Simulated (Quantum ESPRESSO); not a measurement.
## A series of single points on CoCN

System: CoCN (R3m, 3 atoms in the cell).
Method: Kohn-Sham DFT of a periodic cell, LDA, GBRV 1.5 LDA, spin-polarised (Quantum ESPRESSO 7.5).

The 7 runs differ only in the geometry, by an even scaling of the cell at fixed fractional positions. The structure derives from a Materials Project entry.

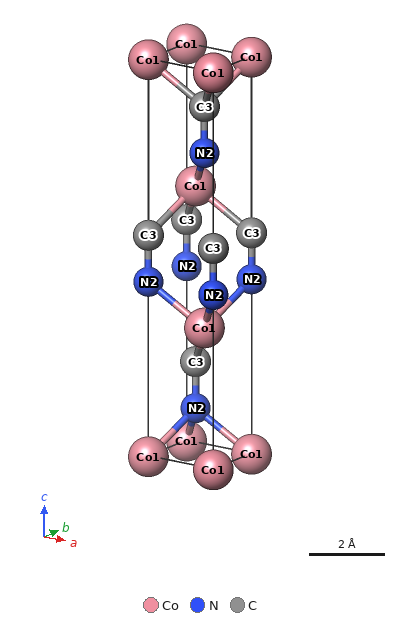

Figure 1. The structure of run 4 (ball-and-stick view of the cell 3 times as large as that of the calculation, set on its symmetry axes, seen slightly off an axis; atoms are numbered from 1 in the order of the input).

**Input of run 4**
```
&CONTROL
  calculation = 'scf'
  prefix = 'pwscf'
  outdir = './tmp'
  pseudo_dir = './pseudo'
  tprnfor = .true.
  tstress = .true.
  disk_io = 'nowf'
/
&SYSTEM
  ibrav = 0
  nat = 3
  ntyp = 3
  ecutwfc = 56
  ecutrho = 448
  nbnd = 23
  occupations = 'smearing'
  smearing = 'fd'
  degauss = 0.00367493
  nspin = 2
  starting_magnetization(1) = 0.1176
  starting_magnetization(2) = 0
  starting_magnetization(3) = 0
/
&ELECTRONS
  conv_thr = 6d-10
  electron_maxstep = 120
  mixing_beta = 0.3
/
ATOMIC_SPECIES
Co    58.9332 co_lda_v1.2.uspp.F.UPF
N     14.0070 n_lda_v1.2.uspp.F.UPF
C     12.0110 c_lda_v1.2.uspp.F.UPF
CELL_PARAMETERS angstrom
   1.4019882300    0.8094382820    3.6070378002
  -1.4019882300    0.8094382820    3.6070378002
   0.0000000000   -1.6188765640    3.6070378002
ATOMIC_POSITIONS crystal
Co     0.0025050000    0.0025050000    0.0025050000
N      0.5618340000    0.5618340000    0.5618340000
C      0.4448776700    0.4448776700    0.4448776700
K_POINTS automatic
11 11 11 0 0 0
```

Command:
```bash
OMP_NUM_THREADS=1 mpirun -n 2 pw.x -nk 2 -in pw.in > pw.out
```

Run 6 differs from it as follows:
```diff
-   1.4019882300    0.8094382820    3.6070378002
-  -1.4019882300    0.8094382820    3.6070378002
-   0.0000000000   -1.6188765640    3.6070378002
+   1.4204375593    0.8200900072    3.6545042672
+  -1.4204375593    0.8200900072    3.6545042672
+   0.0000000000   -1.6401800144    3.6545042672
```

**Results, with one run withheld**

```tsv
run	volume per atom (Å³)	free energy per atom, from the lowest run given (meV)	pressure (GPa)
1	7.695	0.00	1.16
2	7.859	2.16	−5.69
3	8.023	10.94	−11.80
4	8.187	25.62	−17.25
5	8.350	45.60	−22.13
6	8.514	?	?
7	8.678	99.18	−30.35
```

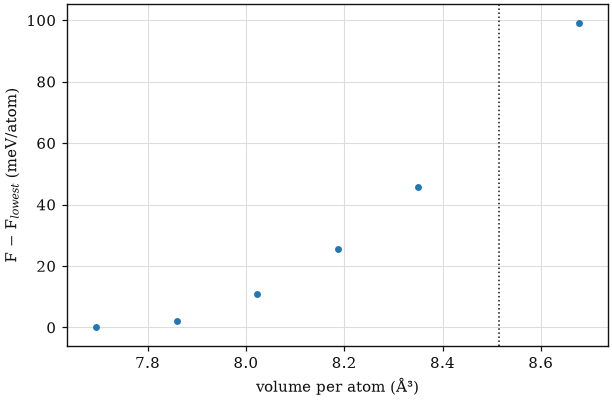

Figure 2. Free energy per atom of the runs given; the dotted line marks run 6.

Fit the runs given and predict run 6.

A cubic polynomial in V^(−2/3) (the Birch–Murnaghan form), fitted to the 6 runs given, misses them by at most 0.05 meV per atom. With x = V^(−2/3) − 0.24750 Å⁻², it reads F = 19.118 − 4599.3 x + 2.7251e+05 x² + 2.5673e+05 x³ (meV per atom). At run 6 it gives 70.27 meV per atom, and the run itself gives 70.29. The slope of the fit gives a pressure −dF/dV of −26.27 GPa there, and the run prints −26.52 GPa. The two needn't agree exactly: the fit is approximate, and the printed stress is taken on a finite basis. The fit has its minimum at 7.728 Å³ per atom, where V d²F/dV² gives 336 GPa. Cell shape and fractional positions are held, so this is the stiffness under even scaling; the relaxed bulk modulus wasn't computed.

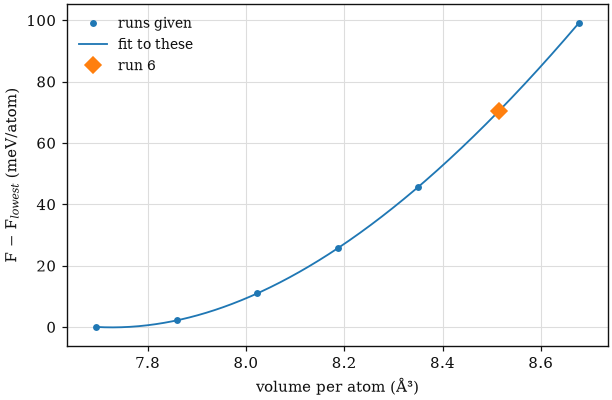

Figure 3. The fit and the withheld run.

**Some lines of the output (run 6)**
```
[...]
     total energy              =    -329.96108671 Ry
     total energy              =    -329.96247576 Ry
     total energy              =    -329.96252740 Ry
     total energy              =    -329.96251179 Ry
     total energy              =    -329.96251809 Ry
     total energy              =    -329.96253493 Ry
     total energy              =    -329.96253821 Ry
     total energy              =    -329.96253824 Ry
     total energy              =    -329.96253828 Ry
     the Fermi energy is    12.5264 ev
!    total energy              =    -329.96253828 Ry
     The total energy is F=E-TS. E is the sum of the following terms:
     Computing stress (Cartesian axis) and pressure
          total   stress  (Ry/bohr**3)                   (kbar)     P=     -265.25
```

Time and hardware: 7 timed runs behind this (LDA single point; inputs of 3 atoms) took 2.1 to 3 min of wall time each (median 2.2 min), on 2 MPI ranks of Arm Neoverse V2. The hosts were shared with other jobs, which can slow a run.
